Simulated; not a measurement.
**C₂H₇InO₂: molecular dynamics (part 1 of 2)**

The run: molecular dynamics of C₂H₇InO₂, SMILES C[O][InH][O]C. Method and program: RKS BLYP/def2-SVP.

The geometry comes from this level: PBE0-D4/def2-TZVP. Figures and captions count atoms from 1; the log counts them from 0 in places.

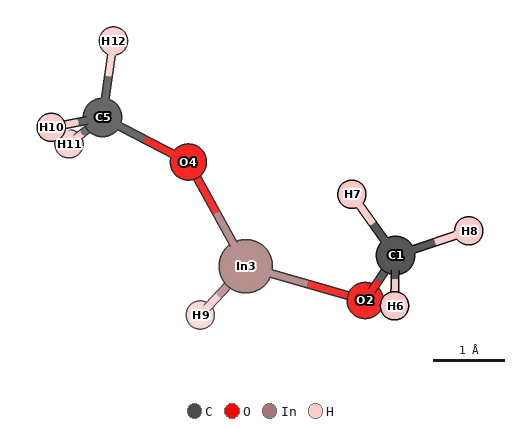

*The input geometry (ball-and-stick view, seen at a tilt; atoms are numbered from 1 in the order of the input). Sticks mark near contacts.*

**Input**
```yaml
crystal:
  periodic: [false, false, false]
  atoms:
    - {symbol: C, position_ang: [-1.344536, 0.989419, 1.803132]}
    - {symbol: O, position_ang: [-0.446782, 1.811680, 1.096627]}
    - {symbol: In, position_ang: [0.686138, 1.116404, -0.352470]}
    - {symbol: O, position_ang: [0.246668, -0.804475, -0.555431]}
    - {symbol: C, position_ang: [0.839578, -1.660599, -1.490908]}
    - {symbol: H, position_ang: [-1.018452, 0.883061, 2.845151]}
    - {symbol: H, position_ang: [-1.444311, -0.016155, 1.378283]}
    - {symbol: H, position_ang: [-2.337321, 1.454819, 1.809615]}
    - {symbol: H, position_ang: [1.814225, 1.981339, -1.268561]}
    - {symbol: H, position_ang: [1.362696, -2.479338, -0.980526]}
    - {symbol: H, position_ang: [1.570308, -1.168260, -2.150118]}
    - {symbol: H, position_ang: [0.071800, -2.107906, -2.134794]}
basis:
  gaussian: {orbitals: def2-SVP}
hamiltonian: {xc: {name: BLYP}}
md: {timestep: 1 fs, n_steps: 20, ensemble: nvt_langevin, temperature: 1500, initial_velocities: maxwell_boltzmann, friction: 0.01, seed: 154}
```

Run on 4 threads of Arm Neoverse V2, 23 GiB of memory available, shared host.

Command:
```bash
dft run in.yaml --threads 4 --pin off --events-out ev --progress --plain --max-ram 10444MiB
```

**The program's output**
```
Functional definition: BLYP
  name "BLYP"
  cite "Becke, Phys. Rev. A 38, 3098 (1988) doi:10.1103/PhysRevA.38.3098"
  cite "Lee, Yang & Parr, Phys. Rev. B 37, 785 (1988) doi:10.1103/PhysRevB.37.785"
  parameter beta = 0.0042
  parameter a = 0.04918
  parameter b = 0.132
  parameter c = 0.2533
  parameter d = 0.349
  exchange = b88_x(beta = beta)
  correlation = lyp_c(a = a, b = b, c = c, d = d)
1324 factors; their error is unknown
mean field evaluation 1: about -11430.6050 eV, gradient 8.6e1 eV
mean field evaluation 2: about -11266.3334 eV, gradient 2.4e2 eV
mean field evaluation 4: about -11445.3041 eV, gradient 3.2e1 eV
mean field evaluation 8: about -11447.2971 eV, gradient 3.5e-1 eV
mean field evaluation 16: about -11447.2565 eV, gradient 6.4e-4 eV
mean field -11447.25650943 eV, -420.6789174924 hartree, gradient 2.0e-5 eV, S^2 0.000000; 0 other end points of the search recorded, 0 dependent functions left out
the calculation of the forces begins
reference -11447.25688002 eV, -420.6789311114 hartree; 28, 28 occupied and 89, 89 virtual orbitals, 1324 factors
md step     0: t =     0.00 fs  T =  1375.0 K  F+E_penalty+E_count = -11447.25650943 eV  E_kin = 2.132790 eV  (29 SCF iters)
these checks for a lower state are left out or cut short: starts, cluster_reference, orbital_swaps, neighbouring_geometries, increment
1324 factors; their error is unknown
mean field -11447.00750025 eV, -420.6697665739 hartree, gradient 1.2e-5 eV, S^2 0.000000; 0 other end points of the search recorded, 0 dependent functions left out
[... from here on the field's lines of each further geometry are left out, up to the last ...]
md step     1: t =     1.00 fs  T =  1273.9 K  F+E_penalty+E_count = -11447.00750025 eV  E_kin = 1.975973 eV  (31 SCF iters)
md step     2: t =     2.00 fs  T =  1006.5 K  F+E_penalty+E_count = -11446.58624317 eV  E_kin = 1.561222 eV  (32 SCF iters)
md step     3: t =     3.00 fs  T =   831.4 K  F+E_penalty+E_count = -11446.33682021 eV  E_kin = 1.289592 eV  (32 SCF iters)
md step     4: t =     4.00 fs  T =   697.5 K  F+E_penalty+E_count = -11446.18896397 eV  E_kin = 1.081976 eV  (32 SCF iters)
md step     5: t =     5.00 fs  T =   678.1 K  F+E_penalty+E_count = -11446.05828462 eV  E_kin = 1.051781 eV  (31 SCF iters)
md step     6: t =     6.00 fs  T =   659.3 K  F+E_penalty+E_count = -11445.97193962 eV  E_kin = 1.022587 eV  (32 SCF iters)
md step     7: t =     7.00 fs  T =   646.0 K  F+E_penalty+E_count = -11445.96819875 eV  E_kin = 1.002093 eV  (32 SCF iters)
md step     8: t =     8.00 fs  T =   736.2 K  F+E_penalty+E_count = -11446.06321318 eV  E_kin = 1.141943 eV  (34 SCF iters)
md step     9: t =     9.00 fs  T =   880.6 K  F+E_penalty+E_count = -11446.29052231 eV  E_kin = 1.365982 eV  (33 SCF iters)
md step    10: t =    10.00 fs  T =  1077.6 K  F+E_penalty+E_count = -11446.68100803 eV  E_kin = 1.671560 eV  (33 SCF iters)
md step    11: t =    11.00 fs  T =  1374.9 K  F+E_penalty+E_count = -11447.05568074 eV  E_kin = 2.132604 eV  (31 SCF iters)
md step    12: t =    12.00 fs  T =  1305.9 K  F+E_penalty+E_count = -11447.11733351 eV  E_kin = 2.025628 eV  (32 SCF iters)
md step    13: t =    13.00 fs  T =  1221.7 K  F+E_penalty+E_count = -11446.88606592 eV  E_kin = 1.895024 eV  (32 SCF iters)
md step    14: t =    14.00 fs  T =  1179.9 K  F+E_penalty+E_count = -11446.68262176 eV  E_kin = 1.830202 eV  (32 SCF iters)
md step    15: t =    15.00 fs  T =  1123.2 K  F+E_penalty+E_count = -11446.61873867 eV  E_kin = 1.742214 eV  (32 SCF iters)
md step    16: t =    16.00 fs  T =  1012.6 K  F+E_penalty+E_count = -11446.49872546 eV  E_kin = 1.570694 eV  (32 SCF iters)
md step    17: t =    17.00 fs  T =   829.2 K  F+E_penalty+E_count = -11446.31340403 eV  E_kin = 1.286236 eV  (32 SCF iters)
md step    18: t =    18.00 fs  T =   780.5 K  F+E_penalty+E_count = -11446.20288996 eV  E_kin = 1.210702 eV  (30 SCF iters)
md step    19: t =    19.00 fs  T =   740.3 K  F+E_penalty+E_count = -11446.20928959 eV  E_kin = 1.148347 eV  (33 SCF iters)
the calculation of the forces begins
reference -11446.30524748 eV, -420.6439592605 hartree; 28, 28 occupied and 89, 89 virtual orbitals, 1324 factors
1324 factors; their error is unknown
mean field evaluation 192: about -11446.3490 eV, gradient 1.8e-1 eV
mean field -11446.30486548 eV, -420.6439452223 hartree, gradient 1.8e-5 eV, S^2 0.000000; 1 other end points of the search recorded, 0 dependent functions left out
the calculation of the forces begins
reference -11446.30524748 eV, -420.6439592605 hartree; 28, 28 occupied and 89, 89 virtual orbitals, 1324 factors
md step    20: t =    20.00 fs  T =   878.3 K  F+E_penalty+E_count = -11446.30486548 eV  E_kin = 1.362313 eV  (31 SCF iters)
```

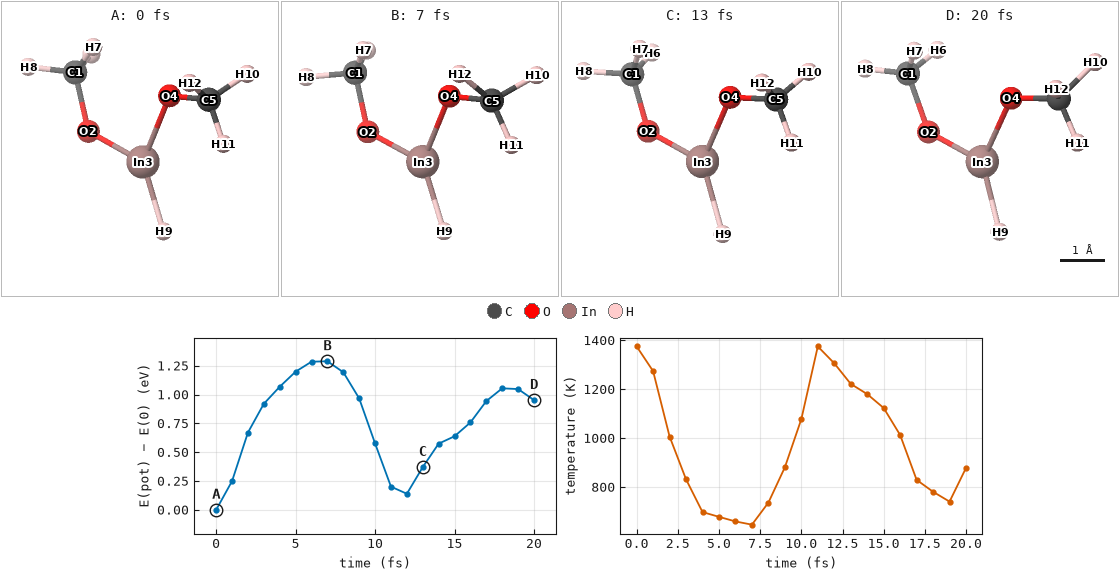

*Frames of the molecular dynamics (ball-and-stick, seen at an oblique angle) above the curves, on which the letters mark them.*

The trajectory kept here has 21 frames over 20 fs. The temperature starts at 1375 K, ranges from 646 to 1375 K and averages 1048 K over the second half. The potential energy ends 0.952 eV above its first value. After an unweighted best fit of the last frame on the first, the root-mean-square displacement is 0.35 Å, and H12 has moved furthest (0.68 Å).

```
Total energy: -11446.30524748 eV, -420.6439592605 hartree
Atom 0 at    -1.390959     1.163028     1.942577 Å, force     2.476319    -0.745864     0.284989 eV/Å
Atom 1 at    -0.429259     1.910427     1.171493 Å, force    -0.356404     0.043745    -0.470109 eV/Å
Atom 2 at     0.601420     1.108325    -0.414082 Å, force    -0.236415    -0.045369     0.156766 eV/Å
Atom 3 at     0.293935    -0.903114    -0.658143 Å, force     0.414200    -2.141142    -1.274244 eV/Å
Atom 4 at     1.042451    -1.891949    -1.454545 Å, force     0.318933    -1.883757    -0.741760 eV/Å
Atom 5 at    -0.844269     0.765912     2.828465 Å, force    -0.184397     0.103639     0.374116 eV/Å
Atom 6 at    -1.703062     0.252880     1.449335 Å, force    -0.770636    -0.627944    -0.635954 eV/Å
Atom 7 at    -2.221021     1.739873     2.310792 Å, force    -0.879525     0.898504     0.004709 eV/Å
Atom 8 at     1.536762     1.956922    -1.567132 Å, force     0.163612     0.205475    -0.049237 eV/Å
Atom 9 at     1.495521    -2.798477    -0.782793 Å, force    -0.512571     2.216595    -0.962081 eV/Å
Atom 10 at     1.785047    -1.451490    -2.187328 Å, force     0.339010     0.159288     1.131852 eV/Å
Atom 11 at     0.598453    -2.630669    -2.373987 Å, force    -0.772126     1.816831     2.180954 eV/Å
Dipole moment:     0.166014     0.047504    -0.131466 e Å
```

**Trajectory as extended XYZ (Å, eV, eV/Å), 21 frames, from step=0 to step=20**
```
12
Properties=species:S:1:pos:R:3:forces:R:3 step=0 time_fs=0.0 energy=-11447.25651 temperature=1375.0
C    -1.3445    0.9894    1.8031    0.0126   0.0085  -0.0232
O    -0.4468    1.8117    1.0966   -0.1701   0.7687   0.4236
In    0.6861    1.1164   -0.3525    0.6814   0.5554  -0.5216
O     0.2467   -0.8045   -0.5554   -0.4963  -0.5814   0.3274
C     0.8396   -1.6606   -1.4909   -0.0403   0.0609   0.0607
H    -1.0185    0.8831    2.8452    0.1068  -0.0856   0.5999
H    -1.4443   -0.0162    1.3783   -0.0927  -0.5242  -0.1660
H    -2.3373    1.4548    1.8096   -0.5719   0.2113   0.0596
H     1.8142    1.9813   -1.2686    0.2428   0.2095  -0.1918
H     1.3627   -2.4793   -0.9805    0.2995  -0.4996   0.2074
H     1.5703   -1.1683   -2.1501    0.3974   0.1823  -0.3862
H     0.0718   -2.1079   -2.1348   -0.3694  -0.3058  -0.3898
12
Properties=species:S:1:pos:R:3:forces:R:3 step=1 time_fs=1.0 energy=-11447.00750 temperature=1273.9
C    -1.3294    0.9933    1.8186   -2.0961   0.4028  -1.5973
O    -0.4447    1.8157    1.0963   -0.0224   0.6748   0.5641
In    0.6832    1.1163   -0.3536    0.6471   0.3100  -0.5097
O     0.2464   -0.8126   -0.5635   -0.3876   0.0370   0.8406
C     0.8506   -1.6708   -1.4873   -0.1683   1.7458   0.1451
H    -1.0307    0.9097    2.8488    0.3561  -0.3210   1.1783
H    -1.4900   -0.0129    1.3314    0.1511   0.2748   0.5177
H    -2.3637    1.5193    1.7975    0.8690  -0.6393   0.2445
H     1.7962    1.9672   -1.2925    0.2823   0.2556  -0.2343
H     1.3954   -2.4197   -0.9965    1.0148  -2.0232   1.1641
H     1.5960   -1.1919   -2.1259    0.3164   0.4176  -0.8368
H     0.0427   -2.0738   -2.0404   -0.9626  -1.1350  -1.4763
12
Properties=species:S:1:pos:R:3:forces:R:3 step=2 time_fs=2.0 energy=-11446.58624 temperature=1006.5
C    -1.3172    0.9965    1.8330   -3.3228   0.5951  -2.7626
O    -0.4440    1.8210    1.0966    0.1130   0.5198   0.7156
In    0.6799    1.1156   -0.3553    0.6291   0.1337  -0.4824
O     0.2451   -0.8209   -0.5730   -0.2636   0.6605   1.2998
C     0.8623   -1.6795   -1.4852   -0.4183   2.2757   0.1561
H    -1.0486    0.9327    2.8655    0.4927  -0.4650   1.3557
H    -1.5294   -0.0153    1.2904    0.4036   0.9790   1.1679
H    -2.3773    1.5829    1.7881    1.5640  -1.2375   0.4125
H     1.7830    1.9571   -1.3120    0.2920   0.2785  -0.2557
H     1.4375   -2.3808   -0.9951    1.2771  -2.7314   1.6187
H     1.6213   -1.2168   -2.1088    0.2381   0.6458  -1.2284
H     0.0047   -2.0468   -1.9630   -1.0048  -1.6543  -1.9973
12
Properties=species:S:1:pos:R:3:forces:R:3 step=3 time_fs=3.0 energy=-11446.33682 temperature=831.4
C    -1.3092    0.9988    1.8441   -3.7774   0.8765  -2.7681
O    -0.4445    1.8263    1.0975    0.2534   0.3548   0.8191
In    0.6764    1.1147   -0.3577    0.6326   0.0326  -0.4493
O     0.2436   -0.8290   -0.5827   -0.1276   1.1306   1.6069
C     0.8749   -1.6873   -1.4844   -0.6840   1.4810   0.1052
H    -1.0655    0.9484    2.9004    0.4263  -0.5095   0.7115
H    -1.5591   -0.0105    1.2644    0.5665   1.2884   1.5539
H    -2.3755    1.6390    1.7840    1.7916  -1.6331   0.5283
H     1.7749    1.9518   -1.3276    0.2695   0.2735  -0.2518
H     1.4869   -2.3739   -0.9775    0.7226  -2.2448   1.2496
H     1.6510   -1.2267   -2.1034   -0.1162   0.5628  -1.2597
H    -0.0480   -2.0395   -1.9064    0.0426  -1.6127  -1.8456
12
Properties=species:S:1:pos:R:3:forces:R:3 step=4 time_fs=4.0 energy=-11446.18896 temperature=697.5
C    -1.3036    1.0005    1.8527   -3.8285   1.3187  -2.1044
O    -0.4464    1.8311    1.0991    0.4578   0.2451   0.8248
In    0.6730    1.1137   -0.3602    0.6483   0.0121  -0.4079
O     0.2422   -0.8354   -0.5918    0.0075   1.3454   1.7028
C     0.8874   -1.6935   -1.4849   -0.7358   0.2533   0.3166
H    -1.0785    0.9543    2.9411    0.3245  -0.4985  -0.1859
H    -1.5748    0.0106    1.2581    0.5898   1.1573   1.6227
H    -2.3578    1.6825    1.7839    1.7454  -1.8739   0.6176
H     1.7708    1.9457   -1.3436    0.2271   0.2505  -0.2290
H     1.5383   -2.3925   -0.9474   -0.2694  -1.1664   0.4140
H     1.6854   -1.2235   -2.1020   -0.6103   0.2656  -1.0466
H    -0.1041   -2.0493   -1.8693    1.4436  -1.3091  -1.5247
12
Properties=species:S:1:pos:R:3:forces:R:3 step=5 time_fs=5.0 energy=-11446.05828 temperature=678.1
C    -1.3005    1.0044    1.8594   -3.6233   1.7963  -1.2486
O    -0.4478    1.8354    1.1020    0.7124   0.2166   0.7226
In    0.6697    1.1128   -0.3629    0.6434   0.0109  -0.3536
O     0.2420   -0.8416   -0.6002    0.1539   1.3805   1.6189
C     0.8988   -1.7001   -1.4869   -0.7050  -0.8476   0.7733
H    -1.0879    0.9549    2.9751    0.2776  -0.4647  -0.8699
H    -1.5812    0.0456    1.2698    0.5002   0.6546   1.4043
H    -2.3248    1.7045    1.7869    1.4676  -1.8926   0.6796
H     1.7662    1.9365   -1.3614    0.1940   0.2337  -0.2090
H     1.5842   -2.4302   -0.9093   -1.1751  -0.0986  -0.4424
H     1.7140   -1.2266   -2.1063   -0.9500   0.0194  -0.8137
H    -0.1498   -2.0688   -1.8522    2.5044  -1.0084  -1.2614
12
Properties=species:S:1:pos:R:3:forces:R:3 step=6 time_fs=6.0 energy=-11445.97194 temperature=659.3
C    -1.3009    1.0104    1.8625   -2.9827   2.2817  -0.0766
O    -0.4486    1.8403    1.1062    0.9663   0.2215   0.4933
In    0.6663    1.1117   -0.3659    0.6318   0.0426  -0.3111
O     0.2429   -0.8479   -0.6074    0.3153   1.2885   1.4175
C     0.9102   -1.7076   -1.4883   -0.8228  -1.5816   1.1163
H    -1.0853    0.9547    3.0019    0.2001  -0.4295  -1.4238
H    -1.5856    0.0861    1.2964    0.3240  -0.2101   0.8864
H    -2.2797    1.7026    1.7943    0.8941  -1.6036   0.7049
H     1.7588    1.9303   -1.3840    0.1449   0.2019  -0.1659
H     1.6170   -2.4757   -0.8736   -1.6838   0.6562  -1.0257
H     1.7330   -1.2381   -2.1186   -1.1313  -0.1366  -0.5819
H    -0.1772   -2.0982   -1.8510    3.1441  -0.7311  -1.0332
```
